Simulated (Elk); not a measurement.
# LiBr: the dielectric function

LiBr in the cubic space group Fm3̄m, a = 5.501 Å. Elk computed the response with PBEsol, for independent particles, on a mesh of 15 × 15 × 15 k-points, with Lorentzian lines of 0.20 eV full width, widened afterwards by a Gaussian of 0.40 eV to dampen the ripples of the k-mesh.

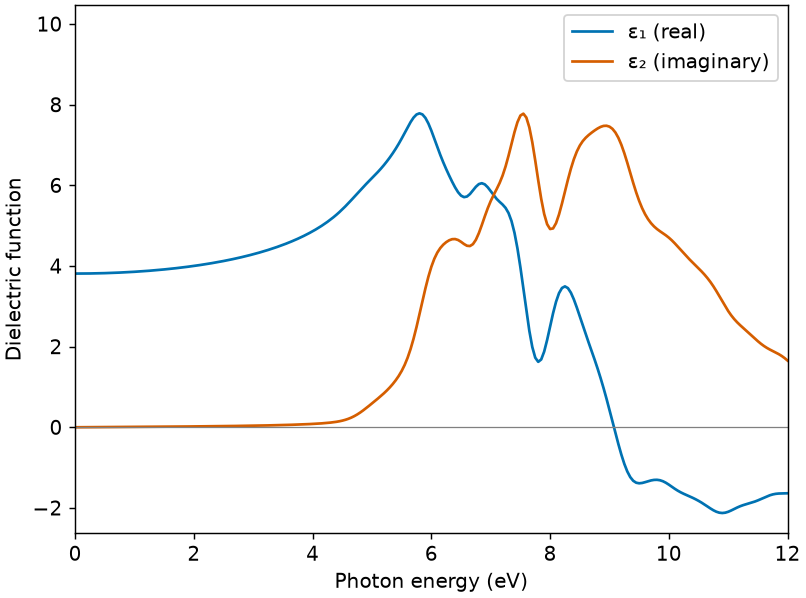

The curve of ε₁ starts from ε∞ = 3.81, which gives a refractive index of 1.95 for light well below the gap. ε₂ is largest at 7.6 eV (7.78) and almost as large at 8.9 eV. ε₁ turns negative at 9.1 eV. The smallest vertical gap on the mesh is 4.77 eV.

Weak waves in the curves can still stem from the k-mesh. No excitons are included, and in a crystal with so wide a gap they dominate the measured onset. Local fields are left out too. PBEsol as a rule gives too small a gap, so direct absorption probably starts at a higher energy in the real crystal.

Wall times in the study that this comes from, which may hold more runs than are used here (Elk, PBEsol, LAPW, LiBr, 2 atoms, k-mesh 15×15×15), all on 4 threads of Intel Xeon Platinum 8488C (Sapphire Rapids), shared host:

| run | wall time |
| --- | --- |
| SCF | 9.5 s |
| independent-particle spectrum | 2.7 s |

Each time is that of one step. Some steps read the files of earlier runs, which need not all be listed here.
